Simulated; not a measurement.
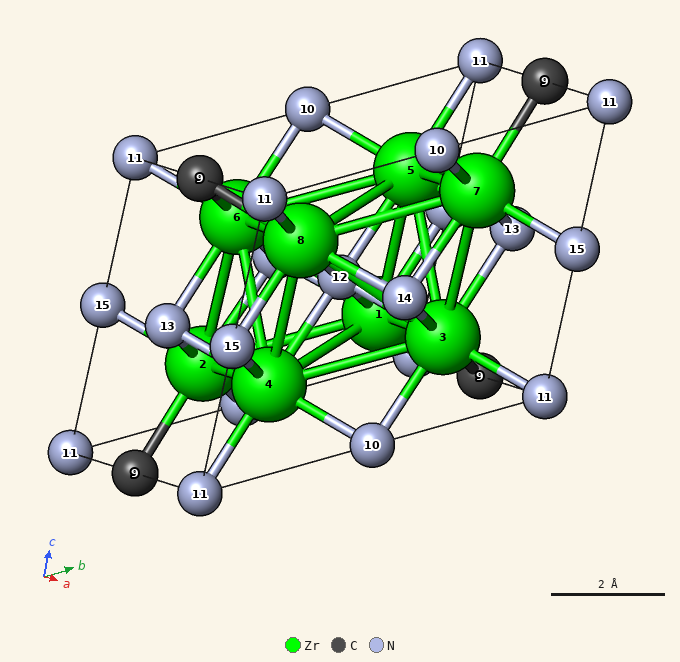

Figure 1. The structure as given in the input (ball-and-stick view of the cell of the calculation, seen slightly off an axis; atoms are numbered from 1 in the order of the input). An atom can appear more than once, as a periodic image.

# Run report: Zr₈CN₆, single-point calculation

- system: Zr₈CN₆ (defect cell, 15 atoms in the cell)
- method: DFT, PBE, plane waves, PAW, no spin polarisation

The structure derives from a Materials Project entry. Figures and captions count atoms from 1; the log counts them from 0 in places.

Input file:
```yaml
crystal:
  lattice:
    - [0.0, 4.5945978683, -4.5945978683]
    - [4.5945978683, 4.5945978683, 0.0]
    - [4.5945978683, 0.0, -4.5945978683]
  atoms:
    - { symbol: Zr, position: [0.2447947989, 0.756015572, 0.2552052011] }
    - { symbol: Zr, position: [0.2447947989, 0.243984428, 0.2552052011] }
    - { symbol: Zr, position: [0.7477315007, 0.7522684993, 0.2477315007] }
    - { symbol: Zr, position: [0.7563363905, 0.2436636095, 0.2563363905] }
    - { symbol: Zr, position: [0.2436636095, 0.7563363905, 0.7436636095] }
    - { symbol: Zr, position: [0.2522684993, 0.2477315007, 0.7522684993] }
    - { symbol: Zr, position: [0.7552052011, 0.756015572, 0.7447947989] }
    - { symbol: Zr, position: [0.7552052011, 0.243984428, 0.7447947989] }
    - { symbol: C, position: [0.5, 0.0, 0.0] }
    - { symbol: "N", position: [1.0, 0.5, 0.0] }
    - { symbol: "N", position: [1.0, 0.0, 0.0] }
    - { symbol: "N", position: [0.5, 0.5, 0.5] }
    - { symbol: "N", position: [0.5, 0.0, 0.5] }
    - { symbol: "N", position: [1.0, 0.5, 0.5] }
    - { symbol: "N", position: [1.0, 0.0, 0.5] }
basis:
  ecutwfc: 420
  xc_grid: 2
kpoints:
  mp_grid: { grid: [4, 4, 4], shift: [0.0, 0.0, 0.0] }
hamiltonian:
  xc: pbe
scf:
  occupations: { method: gaussian, width: 0.005 }
output:
  forces: true
  eigenvalues: true
```

Hardware: 4 threads of Intel Xeon (Granite Rapids), 32 GiB of memory available, shared host.

Launch command:
```bash
dft run input.yaml --threads 4 --pin off --max-ram 10240MiB --backend cpu --events-out ev --progress --plain --runs-dir out
```

What the program printed:
```
Engine: dft, x86_64-unknown-linux-gnu
Pseudopotentials: kind: paw
Pseudopotential: Zr, paw, valence charge 12, recommended cutoff 420 eV (normal), Zr.paw
Pseudopotential: C, paw, valence charge 4, recommended cutoff 420 eV (normal), C.paw
Pseudopotential: N, paw, valence charge 5, recommended cutoff 420 eV (normal), N.paw
Functional definition: PBE
  parameter kappa = 0.804
  parameter beta = 0.06672455060314922
  exchange = pbe_x(kappa = kappa, mu = beta*pi^2/3)
  correlation = pbe_c(beta = beta)
Crystal: 15 atoms, lattice volume = 193.987 Å³
Basis set: ecut = 420 eV, 3767 PW (Γ), exchange–correlation on 90×90×90 points (8 copies of the dense FFT grid, shifted against one another)
Bands: 80, of which v1, the nominal top of the filled ones, is band 65 counted from 1 (64 counted from 0)
Symmetry: 8 space group operations
Space group: Immm (ITA 71), of the structure as read, at distance tolerance 5.8e-5 Å
k-points: 18 of 64
Non-local potential: Zr, projectors of the file, l = 0: 3, l = 1: 2, l = 2: 2, l = 3: 2
Non-local potential: C, projectors of the file, l = 0: 2, l = 1: 2, l = 2: 1
Non-local potential: N, projectors of the file, l = 0: 2, l = 1: 2, l = 2: 1
PAW form: soft (Blöchl's): semilocal exchange-correlation on the pseudo side does not see the compensation charge
PAW one-centre angular grid: Zr, 590 points (default); XC on 64 Gauss nodes
PAW one-centre angular grid: C, 110 points (default); XC on 64 Gauss nodes
PAW one-centre angular grid: N, 110 points (default); XC on 64 Gauss nodes
Initial density: superposition of atomic densities (neutral atoms: chi_scale 0, normalization atom), corrected by the library's trained network
Initial wavefunctions: pseudopotential atomic-orbital guess
Functional: x = pbe(κ = 0.804, μ = 0.2195149727645171), c = pbe(β = 0.06672455060314922)
SCF iter   1: F=—  HF=-36048.817921 eV  |F-HF|=—  |Δ(HF+E_count)|=         —  Δρ=5.85e-3  dr2=1.39e-1  ethr=1.77e-3  ⟨swp⟩=5.3  Hψ=5115  notcnv=0  defer=48
preconditioner: auto → Resta (q_TF=auto, 2.552 Å⁻¹)  ε∞=3.7  [insulator: Δε(μ)=0.007 eV  Ē_g=17.169 eV  σ=0.005 eV  W_gap=0.62  n_scr=58 (ndim 8)  ℏωp=28.5 eV  f_vac=0.000  D(μ)=16.87/eV (n_scr^D=180)  ε∞_Penn≈3.7]
SCF iter   2: F=—  HF=-36048.782308 eV  |F-HF|=—  |Δ(HF+E_count)|=   3.56e-2  Δρ=2.31e-3  dr2=2.04e-2  ethr=1.07e-4  ⟨swp⟩=2.2  Hψ=2174  notcnv=0  defer=158
SCF iter   3: F=—  HF=-36048.778134 eV  |F-HF|=—  |Δ(HF+E_count)|=   4.17e-3  Δρ=5.81e-4  dr2=8.58e-4  ethr=1.57e-5  ⟨swp⟩=2.4  Hψ=1901  notcnv=0  defer=68
automatic band count: iteration 3 solves 75 bands in place of 80: the levels show a gap, and the empty bands left out lie too high to hold charge; the band table lists the bands solved (type scf.n_extra_bands for more)
SCF iter   4: F=—  HF=-36048.778029 eV  |F-HF|=—  |Δ(HF+E_count)|=   1.05e-4  Δρ=2.28e-4  dr2=1.61e-4  ethr=6.60e-7  ⟨swp⟩=5.6  Hψ=3610  notcnv=0  defer=162
automatic band count: iteration 4 solves 80 bands in place of 75: the levels no longer show a gap clear of their residuals, so the SCF keeps every band
SCF iter   5: F=—  HF=-36048.778021 eV  |F-HF|=—  |Δ(HF+E_count)|=   8.18e-6  Δρ=5.42e-5  dr2=5.58e-6  ethr=1.24e-7  ⟨swp⟩=2.0  Hψ=1867  notcnv=0  defer=162
SCF iter   6: F=—  HF=-36048.778261 eV  |F-HF|=—  |Δ(HF+E_count)|=   2.40e-4  Δρ=1.41e-5  dr2=5.64e-7  ethr=4.30e-9  ⟨swp⟩=2.0  Hψ=1801  notcnv=0  defer=162
SCF iter   7: F=-36048.778261 eV  HF=-36048.778261 eV  |F-HF|=1.09e-8  |Δ(HF+E_count)|=   4.89e-8  Δρ=2.62e-6  dr2=1.69e-8  ethr=7.69e-11  ⟨swp⟩=12.6  Hψ=7406  notcnv=0
SCF 1 converged in 7 iterations: F = -36048.778261 eV  dr2 = 1.69e-8
  greatest PAW one-centre occupation: 0.996 electrons in one spin orbital (limit 2), on the Zr atom at site 7 (counted from 0), in its partial waves of l = 0
SCF converged after 7 iterations
Free energy (F): -36048.778261 eV
Harris-Foulkes:  -36048.778261 eV  (|F-HF|=1.09e-8)
Internal energy: -36048.777770 eV  (E = F + TS)
E sigma→0 (E₀):  -36048.778016 eV
Entropy (-TS):   -0.000491 eV (-0.033 meV/atom)
Fermi energy:    16.859864 eV
--- Per-component energies (eV) ---
  E_band       = -321.917419
  E_kinetic    = 3564.330412
  E_local      = -5220.511425  (includes V_loc(G=0)·N_el)
  E_nonlocal   = 923.371563
  E_hartree    = 1618.304670
  E_xc         = -1719.929547
  E_vxc        = -2069.820999  (∫ρ·V_xc dr)
  E_paw        = -24488.830393  (= ΣΔE_a)
  E_vpaw       = -755.898433  (= ΣTr[D̂ρ^β])
  E_aug_tail   = 0.000754  (compensation charges beyond the density's cutoff)
  E_ewald      = -10725.513805
  E_smearing   = -0.000491  (= −TS)
  E_closure    = -0.000000  (closes the sum)
  Σ components = -36048.778261   (vs F -36048.778261, Δ=0.00e0)
--- Forces (eV/Å), atoms counted from 1 ---
  atom   1  Zr     0.00425192     0.00328191     0.00000000
  atom   2  Zr    -0.00328191    -0.00425192     0.00000000
  atom   3  Zr     0.00000000     0.00000000     0.01397406
  atom   4  Zr    -0.00000000     0.00000000     0.01492478
  atom   5  Zr    -0.00000000     0.00000000    -0.01492478
  atom   6  Zr     0.00000000     0.00000000    -0.01397406
  atom   7  Zr     0.00328191     0.00425192     0.00000000
  atom   8  Zr    -0.00425192    -0.00328191     0.00000000
  atom   9  C     -0.00000000     0.00000000     0.00000000
  atom  10  N      0.00000000     0.00000000     0.00000000
  atom  11  N      0.00000000     0.00000000     0.00000000
  atom  12  N      0.00000000     0.00000000     0.00000000
  atom  13  N      0.00000000     0.00000000     0.00000000
  atom  14  N      0.00000000     0.00000000     0.00000000
  atom  15  N     -0.00000000     0.00000000     0.00000000
  max |Σ_I F_I| component: 2.60e-18 eV/Å
--- Band table (eV; the first three rows and the last of 18) ---
  k-point 0: bands = ["-32.5255", "-32.4820", "-32.3856", "-32.3760", "-32.1944", "-32.1781", "-32.1777", "-32.1326", "-11.2870", "-11.2865", "-11.1396", "-11.0868", "-11.0134", "-11.0101", "-10.9866", "-10.5031", "-10.4737", "-10.4722", "-10.3843", "-10.3760", "-10.3347", "-10.3089", "-10.3076", "-10.1948", "-10.1352", "-10.1347", "-10.1346", "-10.0585", "-10.0265", "-10.0200", "-10.0162", "-10.0115", "0.9745", "1.3223", "1.5455", "1.9424", "2.9525", "2.9528", "6.7684", "9.5272", "9.6517", "9.7936", "9.8122", "11.3598", "11.3978", "11.5684", "11.5914", "11.6122", "11.6899", "11.7733", "11.8300", "12.9166", "12.9679", "13.0455", "13.7096", "13.7149", "13.7152", "13.9011", "14.0775", "14.0821", "14.8693", "14.9418", "14.9707", "15.1054", "16.7751", "16.7777", "16.7866", "18.6991", "18.7008", "18.7531", "18.7678", "18.9010", "20.0408", "20.0692", "20.1774", "20.1882", "20.2839", "20.2983", "20.3382", "20.4478"]
  k-point 1: bands = ["-32.5142", "-32.4831", "-32.3866", "-32.3792", "-32.1957", "-32.1834", "-32.1718", "-32.1386", "-11.2111", "-11.1762", "-11.0539", "-11.0112", "-10.9897", "-10.9458", "-10.9164", "-10.5565", "-10.5228", "-10.4464", "-10.4018", "-10.3949", "-10.3858", "-10.3245", "-10.3130", "-10.2528", "-10.2044", "-10.1848", "-10.1769", "-10.1278", "-10.0866", "-10.0544", "-10.0384", "-10.0250", "1.2375", "1.5432", "1.5854", "2.0187", "2.6463", "2.6890", "6.5536", "9.9827", "10.0760", "10.2000", "10.2419", "11.5293", "11.5793", "11.6662", "11.6710", "11.7006", "11.8919", "11.9413", "12.0080", "12.4244", "12.6258", "12.6844", "12.9155", "12.9563", "13.4992", "13.5693", "14.0719", "14.2338", "14.6529", "15.0536", "15.1152", "15.2565", "16.8568", "17.0849", "17.1091", "18.0694", "18.1790", "18.3806", "18.7502", "18.8175", "19.0520", "19.5615", "19.5654", "19.9647", "20.1169", "20.1547", "20.2944", "20.3733"]
  k-point 2: bands = ["-32.4937", "-32.4928", "-32.3882", "-32.3824", "-32.1969", "-32.1891", "-32.1618", "-32.1487", "-11.0590", "-11.0455", "-10.9939", "-10.9622", "-10.9467", "-10.8288", "-10.7477", "-10.6875", "-10.6029", "-10.5503", "-10.4052", "-10.3937", "-10.3902", "-10.3514", "-10.3464", "-10.3204", "-10.2827", "-10.2809", "-10.2523", "-10.1820", "-10.1018", "-10.0878", "-10.0472", "-10.0326", "1.5527", "1.9234", "1.9605", "2.0916", "2.0994", "2.1319", "6.3558", "10.6701", "10.8664", "10.8808", "11.1283", "11.2034", "11.5158", "11.7068", "11.7561", "11.9194", "12.0784", "12.0846", "12.0917", "12.1142", "12.2035", "12.4133", "12.4613", "12.4888", "12.5330", "13.0760", "13.4846", "13.5042", "15.2188", "15.2554", "16.1526", "16.2800", "16.7779", "16.8409", "16.9140", "17.5826", "17.6914", "17.8976", "18.2851", "18.4085", "18.4211", "18.4365", "18.5248", "20.0590", "20.4106", "20.4514", "20.6142", "20.6233"]
  k-point 17: bands = ["-32.5015", "-32.4826", "-32.3890", "-32.3686", "-32.2232", "-32.1789", "-32.1785", "-32.1320", "-11.0279", "-11.0263", "-10.8544", "-10.8510", "-10.8448", "-10.7272", "-10.6619", "-10.6142", "-10.5867", "-10.5686", "-10.5626", "-10.4411", "-10.4370", "-10.4245", "-10.4070", "-10.3983", "-10.3483", "-10.3356", "-10.3056", "-10.3003", "-10.1023", "-10.0907", "-10.0288", "-10.0185", "1.5860", "1.6638", "1.9072", "2.1054", "2.3710", "2.3710", "6.5128", "10.3131", "10.3808", "10.8363", "10.9319", "11.1177", "11.3067", "11.5131", "11.6423", "11.7801", "11.8575", "11.8583", "12.0011", "12.3169", "12.3325", "12.4242", "12.4384", "13.2784", "13.6280", "13.6701", "13.6707", "13.8104", "14.8262", "14.8321", "15.0666", "16.2080", "17.0020", "17.2756", "17.9007", "17.9069", "18.7292", "18.7572", "18.8913", "19.0188", "19.0272", "19.0379", "19.0799", "19.4114", "19.4337", "19.5113", "19.7507", "19.8149"]
```

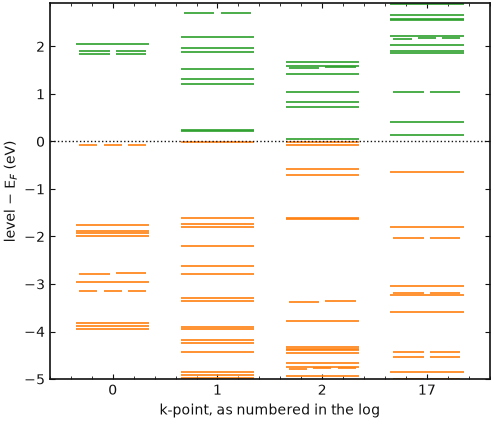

Figure 2. Kohn–Sham levels near the Fermi level (dotted) at the few k-points that the log prints; levels within 0.02 eV of each other stand side by side. The system is metallic on the full mesh.

Key numbers:

| quantity | value |
| --- | --- |
| outcome | converged |
| electrons treated | 130 |
| free energy | −36048.7783 eV |
| Fermi energy | 16.860 eV |
| gap on the k-point mesh | none (metallic) |
| largest force (length of the vector) | 0.015 eV/Å |
| wall time | 2.8 s (CPU time 10 s) |
| peak memory | 0.86 GiB |

Remarks:

Settings chosen away from the usual ones: scf.occupations.width set to 0.005 (from 0.1).
